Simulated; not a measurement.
# The valence band of VGe3 as photoemission sees it, part 3 of 4

Aim: the valence spectrum of VGe3 from He I to hard X-rays, and which orbitals make each feature.

DFT, PBE, plane-wave PAW, default files, scalar-relativistic (the session's first sound run).

So far, pressure (GPa): 28.5 in steps 2, 3 and 4.

The database entry behind the starting cell is an old determination (1944), so it need not match the best structure at ambient conditions.

**5. With LDA**

This step: DFT, LDA, plane-wave PAW, default files, scalar-relativistic.

The run is repeated with LDA on the same cell, to see how much the levels hang on the functional.

Contents of input.yaml:

```yaml
crystal:
  lattice:
    - [4.768, 0.0, 0.0]
    - [0.0, 4.768, 0.0]
    - [0.0, 0.0, 4.768]
  atoms:
    - { symbol: Ge, position: [0.0, 0.5, 0.25] }
    - { symbol: Ge, position: [0.0, 0.5, 0.75] }
    - { symbol: Ge, position: [0.5, 0.25, 0.0] }
    - { symbol: Ge, position: [0.75, 0.0, 0.5] }
    - { symbol: Ge, position: [0.5, 0.75, 0.0] }
    - { symbol: Ge, position: [0.25, 0.0, 0.5] }
    - { symbol: V, position: [0.5, 0.5, 0.5], spin: 2.0 }
    - { symbol: V, position: [0.0, 0.0, 0.0], spin: 2.0 }
magnetization:
  spin_polarized: true
kpoints:
  mp_grid: { grid: [8, 8, 8] }
  band_path:
    path:
      - [[0.0, 0.0, 0.0], [0.0, 0.5, 0.0], [0.5, 0.5, 0.0], [0.0, 0.0, 0.0], [0.5, 0.5, 0.5], [0.0, 0.5, 0.0]]
      - [[0.5, 0.5, 0.5], [0.5, 0.5, 0.0]]
    npoints: 15
scf:
  occupations: { method: fermi_dirac, width: 0.05 }
  n_extra_bands: 20
hamiltonian:
  xc: lda
  pseudopotentials: { kind: paw }
output:
  forces: true
  stress: true
  dos:
    projected: true
    de: 0.05
    e_range: [-30, 12]
    nscf_kmesh: { grid: [12, 12, 12] }
  fatbands: true
```

The run is started by

```console
> dft run input.yaml --threads 4 --pin off --max-ram 12288MiB --backend cpu --events-out ev --progress --plain --runs-dir out
```

Numbers of over 12 decimals in the logs are rounded to 6 here.

Log:

```text
[...]
Crystal: 8 atoms, lattice volume = 108.395 Å³
Basis set: ecut = 420 eV, 2103 PW (Γ)
Bands: 75, of which v1, the nominal top of the filled ones, is band 55 counted from 1 (54 counted from 0)
Symmetry: 48 space group operations
[...]
k-points: 35 of 512
[...]
Starting moments: Σ|m| = 4 μB on 2 of 8 sites
[...]
SCF iter  13: F=-31013.073832 eV  HF=-31013.073832 eV  |F-HF|=3.64e-11  |Δ(HF+E_count)|=  8.84e-10  Δρ=1.21e-7 (↑1.21e-7 ↓4.92e-8)  dr2=3.61e-11  dr2_m=2.29e-12  M=2.320 μB ∫|m|=2.429 μB  ethr=5.86e-12  ⟨swp⟩=6.4  Hψ=19513  notcnv=0
SCF 1 converged in 13 iterations: F = -31013.073832 eV  dr2 = 3.61e-11
[...]
SCF converged after 13 iterations
Magnetization: 2.3205 μB (56.1602 up, 53.8398 down)
Absolute magnetization: 2.4266 μB (∫|ρ↑−ρ↓|, with the PAW one-centre terms)
[...]
Per-site moments (μB) at R_I (Å): [(0.0044473, 0.983400), (0.0044473, 0.983400), (0.0044473, 0.983400), (0.0044473, 0.983400), (0.0044473, 0.983400), (0.0044473, 0.983400), (0.940387, 1.099475), (0.940387, 1.099475)]
Free energy (F): -31013.073832 eV
[...]
Internal energy: -31013.023287 eV  (E = F + TS)
E sigma→0 (E₀):  -31013.048559 eV
Entropy (-TS):   -0.050545 eV (-6.318 meV/atom)
Fermi energy:    16.474672 eV
[...]
--- Stress (GPa, compression-positive) ---
       17.511837       0.000000       0.000000
       -0.000000      17.511837       0.000000
       -0.000000       0.000000      17.511837
  P = ⅓ Tr σ = 17.5118 GPa (175.118 kbar)
--- Band table (eV; the first three rows and the last of 70) ---
  k-point 0 ↑: bands = [... 51 lower, 13.9708, 13.9708, 15.6763, 15.6763, 15.6763, 17.3461, 17.3461, 17.3461, ... 16 higher]
  k-point 1 ↑: bands = [... 51 lower, 14.7343, 14.8041, 15.5701, 15.7255, 15.7255, 16.3620, 17.2514, 17.2514, ... 16 higher]
  k-point 2 ↑: bands = [... 51 lower, 15.2734, 15.6592, 15.6592, 15.9491, 15.9491, 16.1982, 17.0345, 17.0345, ... 16 higher]
  k-point 34 ↓: bands = [... 51 lower, 16.4884, 16.4884, 16.4884, 16.4884, 16.4884, 18.6210, 18.6210, 18.6210, ... 16 higher]
```

Elapsed: 28 s, on 4 threads of AMD EPYC 9R14 (Zen 4), shared host; peak memory 0.98 GiB.

This step gave:

```
free energy                                    : -31013.0738 eV
energy at zero smearing                        : -31013.0486 eV
smearing term TS                               : 0.05054 eV
Fermi energy                                   : 16.47 eV
magnetization                                  : 2.320 μB
absolute magnetization                         : 2.427 μB
site moments                                   : 0.004447, 0.004447, 0.004447, 0.004447, 0.004447, 0.004447, 0.9404, 0.9404 μB
symmetry operations                            : 48
pressure                                       : 17.51 GPa
share of occupied states in no projected shell : 0.004 of the occupied states in the window
DOS at the Fermi level                         : 5.500 states/eV/cell
```

The electronic bands at the labelled points (eV, zero at the Fermi level; # counts the bands kept):

```csv
point,up #17,up #18,up #20,up #21,down #13,down #14,down #15,down #16
Γ,-0.80,-0.80,0.87,0.87,-2.47,-2.47,-2.47,-0.12
X,-0.17,-0.17,1.18,1.24,-1.62,-1.62,0.06,0.06
M,-0.32,-0.13,1.87,1.91,-1.45,-1.45,0.07,0.07
Γ,-0.80,-0.80,0.87,0.87,-2.47,-2.47,-2.47,-0.12
R,-0.59,-0.59,2.09,2.09,0.01,0.01,0.01,0.01
X,-0.17,-0.17,1.18,1.24,-1.62,-1.62,0.06,0.06
jump to R,-0.59,-0.59,2.09,2.09,0.01,0.01,0.01,0.01
M,-0.32,-0.13,1.87,1.91,-1.45,-1.45,0.07,0.07
```

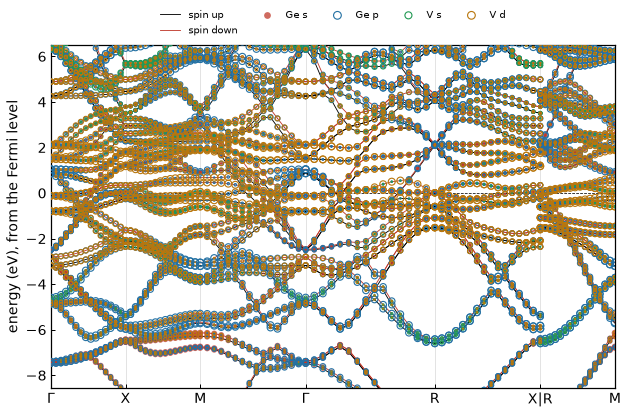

Electronic bands along the path; the two colours are the two spins; dots are coloured as in the legend, and their area grows with the weight.

The two runs compared:

```
                               quantity  this run  base run  difference
DOS at the Fermi level (states/eV/cell)    5.5002    4.5224       0.978
```

Of the bands kept, 11 cross the Fermi level on this path, both spins counted.

**6. With PBEsol**

This step: DFT, PBEsol, plane-wave PAW, default files, scalar-relativistic.

The run is repeated with PBEsol on the same cell, to see how much the levels hang on the functional.

input.yaml: that of step 5 with these lines changed.

```diff
@@ -27,3 +27,3 @@
 hamiltonian:
-  xc: lda
+  xc: pbesol
   pseudopotentials: { kind: paw }
```

Log:

```text
[...]
Crystal: 8 atoms, lattice volume = 108.395 Å³
Basis set: ecut = 420 eV, 2103 PW (Γ), exchange–correlation on 64×64×64 points (8 copies of the dense FFT grid, shifted against one another)
Bands: 75, of which v1, the nominal top of the filled ones, is band 55 counted from 1 (54 counted from 0)
Symmetry: 48 space group operations
[...]
k-points: 35 of 512
[...]
Starting moments: Σ|m| = 4 μB on 2 of 8 sites
[...]
SCF iter  13: F=-31289.332970 eV  HF=-31289.332970 eV  |F-HF|=2.44e-10  |Δ(HF+E_count)|=  4.73e-11  Δρ=2.15e-7 (↑2.15e-7 ↓1.87e-7)  dr2=2.67e-10  dr2_m=3.88e-13  M=2.574 μB ∫|m|=2.777 μB  ethr=1.00e-12  ⟨swp⟩=6.2  Hψ=19661  notcnv=0
SCF 1 converged in 13 iterations: F = -31289.332970 eV  dr2 = 2.67e-10
[...]
SCF converged after 13 iterations
Magnetization: 2.5738 μB (56.2869 up, 53.7131 down)
Absolute magnetization: 2.7725 μB (∫|ρ↑−ρ↓|, with the PAW one-centre terms)
[...]
Per-site moments (μB) at R_I (Å): [(1.0316213659106115e-5, 0.983400), (1.0316213659174243e-5, 0.983400), (1.0316213659093506e-5, 0.983400), (1.0316213658726254e-5, 0.983400), (1.0316213659018906e-5, 0.983400), (1.0316213658728346e-5, 0.983400), (1.060778, 1.099475), (1.060778, 1.099475)]
Free energy (F): -31289.332970 eV
[...]
Internal energy: -31289.292156 eV  (E = F + TS)
E sigma→0 (E₀):  -31289.312563 eV
Entropy (-TS):   -0.040814 eV (-5.102 meV/atom)
Fermi energy:    16.729856 eV
[...]
--- Stress (GPa, compression-positive) ---
       21.980215       0.000000       0.000000
        0.000000      21.980215       0.000000
        0.000000       0.000000      21.980215
  P = ⅓ Tr σ = 21.9802 GPa (219.802 kbar)
--- Band table (eV; the first three rows and the last of 70) ---
  k-point 0 ↑: bands = [... 51 lower, 14.2335, 14.2335, 15.8005, 15.8005, 15.8005, 17.4938, 17.4938, 17.4938, ... 16 higher]
  k-point 1 ↑: bands = [... 51 lower, 14.9573, 15.0628, 15.6946, 15.8501, 15.8501, 16.5358, 17.3947, 17.3947, ... 16 higher]
  k-point 2 ↑: bands = [... 51 lower, 15.3989, 15.8440, 15.8440, 16.1087, 16.1087, 16.4558, 17.1683, 17.1683, ... 16 higher]
  k-point 34 ↓: bands = [... 51 lower, 16.7856, 16.7856, 16.7856, 16.7856, 16.7856, 18.8790, 18.8790, 18.8790, ... 16 higher]
```

Wall time 27 s (4 threads); peak memory 0.99 GiB.

This step gave:

- free energy: -31289.3330 eV
- energy at zero smearing: -31289.3126 eV
- smearing term TS: 0.04081 eV
- Fermi energy: 16.73 eV
- magnetization: 2.574 μB
- absolute magnetization: 2.772 μB
- site moments: 1.03e-5, 1.03e-5, 1.03e-5, 1.03e-5, 1.03e-5, 1.03e-5, 1.061, 1.061 μB
- pressure: 21.98 GPa
- share of occupied states in no projected shell: 0.0043 of the occupied states in the window
- DOS at the Fermi level: 4.739 states/eV/cell

Electronic bands along the path, in eV, zero at the Fermi level; # counts the bands kept:

```csv
point,up #18,up #19,up #20,up #21,down #15,down #16,down #17,down #18
Γ,-0.93,0.76,0.76,0.76,-2.48,-0.05,-0.05,-0.05
X,-0.30,1.16,1.16,1.20,0.04,0.04,0.36,0.36
M,-0.28,0.86,1.80,1.87,0.12,0.12,0.56,0.79
Γ,-0.93,0.76,0.76,0.76,-2.48,-0.05,-0.05,-0.05
R,-0.73,2.10,2.10,2.10,0.05,0.05,0.05,0.05
X,-0.30,1.16,1.16,1.20,0.04,0.04,0.36,0.36
jump to R,-0.73,2.10,2.10,2.10,0.05,0.05,0.05,0.05
M,-0.28,0.86,1.80,1.87,0.12,0.12,0.56,0.79
```

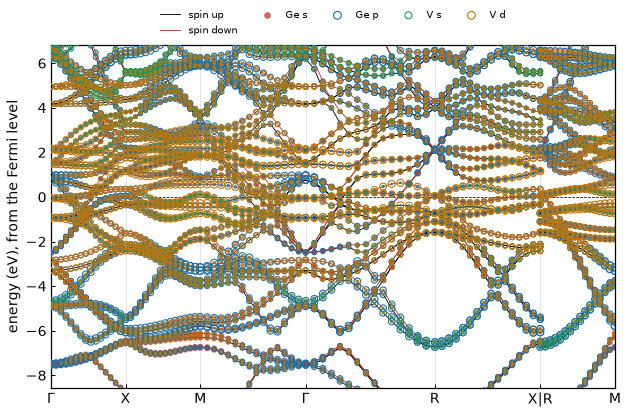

Electronic bands along the path; the two colours are the two spins; dots are coloured as in the legend, and their area grows with the weight.

Simulated valence spectra by photon energy, shown to 13 eV, since a deeper line would dwarf them at some energies; the 100 % can be that line's tail at the edge; this run's widths, added to any smearing of the DOS itself: Gaussian 0.45 eV, Lorentzian 0.1 eV plus 0.08 an eV of depth. Intensity against binding energy, zero at the Fermi level; values in % of the maximum within 13 eV:

```csv
binding energy (eV),21.2 eV,60 eV,1486.7 eV,2150 eV,8047.8 eV
0,42.8,41.1,52.2,53.4,40.9
2,53.5,45.4,78.8,83.0,62.3
4,27.5,15.3,77.2,87.1,75.2
6,14.3,6.37,55.6,63.1,57.0
8,9.19,5.32,64.8,77.2,87.2
10,6.89,4.70,62.7,73.8,83.7
12,-,3.39,62.0,71.6,79.6
```

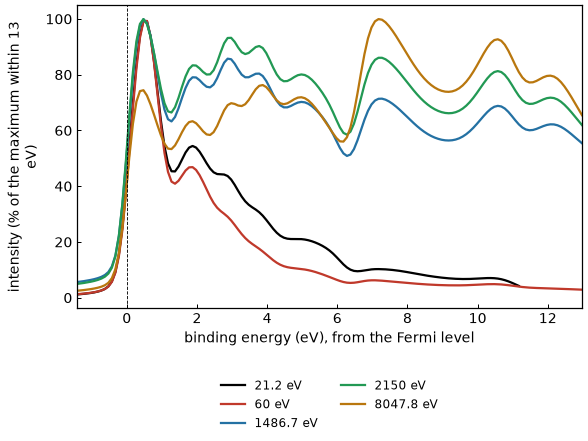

Intensity against binding energy.

Spectra as before, but with a recipe of its own (widths, and in some runs the light), which changes peak heights and what is resolved: Gaussian 0.45 eV, Lorentzian 0.1 eV plus 0.08 times the binding energy, unpolarised light, analyser at 54.7°, Fermi edge at 20 K; some photon energies differ too.

Side by side:

| quantity | this run | base run | difference |
| --- | --- | --- | --- |
| DOS at the Fermi level (states/eV/cell) | 4.7389 | 4.5224 | 0.216 |

**7. Without spin**

This step: DFT, PBE, plane-wave PAW, default files, scalar-relativistic.

Switching spin off shows what the exchange splitting does.

input.yaml: that of step 6 with these lines changed.

```diff
@@ -12,6 +12,4 @@
     - { symbol: Ge, position: [0.25, 0.0, 0.5] }
-    - { symbol: V, position: [0.5, 0.5, 0.5], spin: 2.0 }
-    - { symbol: V, position: [0.0, 0.0, 0.0], spin: 2.0 }
-magnetization:
-  spin_polarized: true
+    - { symbol: V, position: [0.5, 0.5, 0.5] }
+    - { symbol: V, position: [0.0, 0.0, 0.0] }
 kpoints:
@@ -27,3 +25,3 @@
 hamiltonian:
-  xc: pbesol
+  xc: pbe
   pseudopotentials: { kind: paw }
```

Log:

```text
[...]
Crystal: 8 atoms, lattice volume = 108.395 Å³
Basis set: ecut = 420 eV, 2103 PW (Γ), exchange–correlation on 64×64×64 points (8 copies of the dense FFT grid, shifted against one another)
Bands: 75, of which v1, the nominal top of the filled ones, is band 55 counted from 1 (54 counted from 0)
Symmetry: 48 space group operations
[...]
k-points: 35 of 512
[...]
SCF iter   1: F=—  HF=-31591.151776 eV  |F-HF|=—  |Δ(HF+E_count)|=         —  Δρ=1.47e-2  dr2=3.40e-1  ethr=1.77e-3  ⟨swp⟩=5.0  Hψ=8523  notcnv=0  defer=99
[...]
SCF iter   7: F=-31591.122504 eV  HF=-31591.122504 eV  |F-HF|=5.75e-10  |Δ(HF+E_count)|=   1.97e-8  Δρ=3.10e-6  dr2=7.63e-9  ethr=9.09e-11  ⟨swp⟩=7.7  Hψ=11139  notcnv=0
SCF 1 converged in 7 iterations: F = -31591.122504 eV  dr2 = 7.63e-9
[...]
SCF converged after 7 iterations
Free energy (F): -31591.122504 eV
[...]
Internal energy: -31591.040317 eV  (E = F + TS)
E sigma→0 (E₀):  -31591.081411 eV
Entropy (-TS):   -0.082186 eV (-10.273 meV/atom)
Fermi energy:    16.801699 eV
[...]
--- Stress (GPa, compression-positive) ---
       27.222221       0.000000       0.000000
        0.000000      27.222221       0.000000
        0.000000       0.000000      27.222221
  P = ⅓ Tr σ = 27.2222 GPa (272.222 kbar)
--- Band table (eV; the first three rows and the last of 35) ---
  k-point 0: bands = [... 51 lower, 14.4122, 14.4122, 16.3641, 16.3641, 16.3641, 17.7500, 17.7500, 17.7500, ... 16 higher]
  k-point 1: bands = [... 51 lower, 15.2159, 15.2601, 16.2456, 16.4067, 16.4067, 16.8468, 17.6956, 17.6956, ... 16 higher]
  k-point 2: bands = [... 51 lower, 15.9178, 16.1704, 16.1704, 16.5718, 16.5718, 16.7109, 17.5847, 17.5847, ... 16 higher]
  k-point 34: bands = [... 51 lower, 16.5254, 16.5254, 16.5254, 16.5254, 16.5254, 19.0256, 19.0256, 19.0256, ... 16 higher]
```

The job ended after 12 s (4 threads; peak memory 0.75 GiB; 47 s of CPU time).

Numbers from this step:

```
free energy             : -31591.1225 eV
energy at zero smearing : -31591.0814 eV
smearing term TS        : 0.08219 eV
Fermi energy            : 16.80 eV
pressure                : 27.22 GPa
DOS at the Fermi level  : 11.46 states/eV/cell
```

The electronic bands at the labelled points (eV, zero at the Fermi level; # counts the bands kept):

| point | #14 | #15 | #16 | #17 | #18 | #19 | #20 | #21 |
| --- | --- | --- | --- | --- | --- | --- | --- | --- |
| Γ | -2.38 | -2.38 | -0.42 | -0.42 | -0.42 | 0.96 | 0.96 | 0.96 |
| X | -1.83 | -0.05 | -0.05 | 0.12 | 0.12 | 1.53 | 1.53 | 1.60 |
| M | -1.59 | -0.24 | -0.24 | 0.10 | 0.30 | 0.99 | 1.99 | 2.25 |
| Γ | -2.38 | -2.38 | -0.42 | -0.42 | -0.42 | 0.96 | 0.96 | 0.96 |
| R | -0.26 | -0.26 | -0.26 | -0.26 | -0.26 | 2.24 | 2.24 | 2.24 |
| X | -1.83 | -0.05 | -0.05 | 0.12 | 0.12 | 1.53 | 1.53 | 1.60 |
| jump to R | -0.26 | -0.26 | -0.26 | -0.26 | -0.26 | 2.24 | 2.24 | 2.24 |
| M | -1.59 | -0.24 | -0.24 | 0.10 | 0.30 | 0.99 | 1.99 | 2.25 |

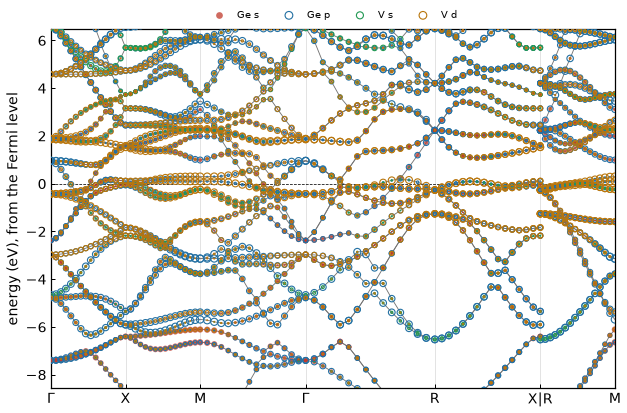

Electronic bands along the path; dots are coloured as in the legend, and their area grows with the weight.

The DOS has structure finer than the step of the table below, so its rows give means over 2.5 eV, whole bins alone (the curve runs from -26.6 to 7.47 eV). Peaks (eV: height): total -24.73: 251; Ge 4p -3.52: 2.89, -2.73: 3.95, 4.67: 3.62, 5.97: 4.02; V 3d -0.23: 6.28, 0.07: 8.58, 1.38: 5.89, 1.77: 7.06; Ge 4s -10.62: 1.30, -6.72: 1.63, 1.38: 1.69, 1.77: 1.14; V 4p* 0.07: 0.298, 3.08: 0.429, 4.67: 0.540, 5.97: 0.556.

* holds the states left over by the projection beside any projected weight of its own. The DOS by E, zero at the Fermi level; means over each step; values in states/eV/cell:

```csv
E (eV),total,Ge 4p,V 3d,Ge 4s,V 4p*,V 4s,Ge 3d
-25.0,24.0,0.0174,0.00417,0.00679,0.00182,0.00232,24.0
-22.5,0,0,0,0,0,0,0
-20.0,0,0,0,0,0,0,0
-17.5,0,0,0,0,0,0,0
-15.0,0.235,0.0442,3.4e-4,0.138,6.7e-4,0.0515,2.9e-4
-12.5,1.27,0.464,0.0174,0.709,0.0127,0.0672,0.00263
-10.0,1.56,0.646,0.0931,0.779,0.0114,0.0223,0.00333
-7.5,1.74,0.737,0.125,0.826,0.0170,0.0305,0.00336
-5.0,2.36,1.61,0.284,0.369,0.0304,0.0588,0.00401
-2.5,3.79,2.07,1.29,0.313,0.0744,0.0419,0.00646
0.0,4.58,1.25,2.71,0.419,0.138,0.0581,0.00423
2.5,5.02,1.57,2.44,0.651,0.234,0.123,0.00362
5.0,4.37,2.65,0.771,0.268,0.416,0.265,0.00228
```

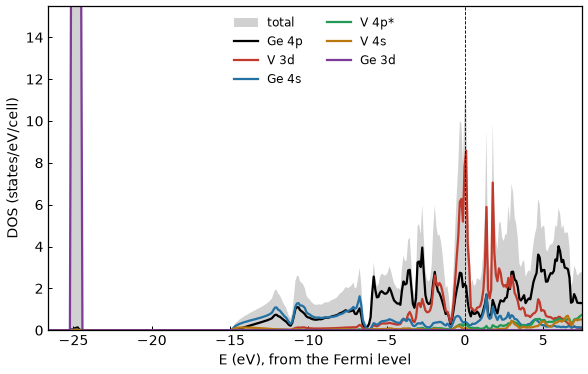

DOS against E. The peaks of deep states run off the scale.

Side by side:

```
                               quantity  this run  base run  difference
DOS at the Fermi level (states/eV/cell)    11.457    4.5224        6.93
```

(Continued in part 4 of 4.)

[Logs are printed without paths, hosts, clocks, repeated set-up lines and the standing remarks that a program may print on its own settings, such as how far it seeks lower states.]

[Hosts, paths, dates, database ids (printed as entryN), source tags and the programs' standing remarks are cut or masked in the printed files.]

[Maps of the electrostatic potential energy from the program leave out the sawtooth potential of an applied field or a dipole correction, so their vacuum need not be flat; work functions include it.]

[Peak lists hold at most the 14 tallest peaks of each spectrum; further lines can be left out.]
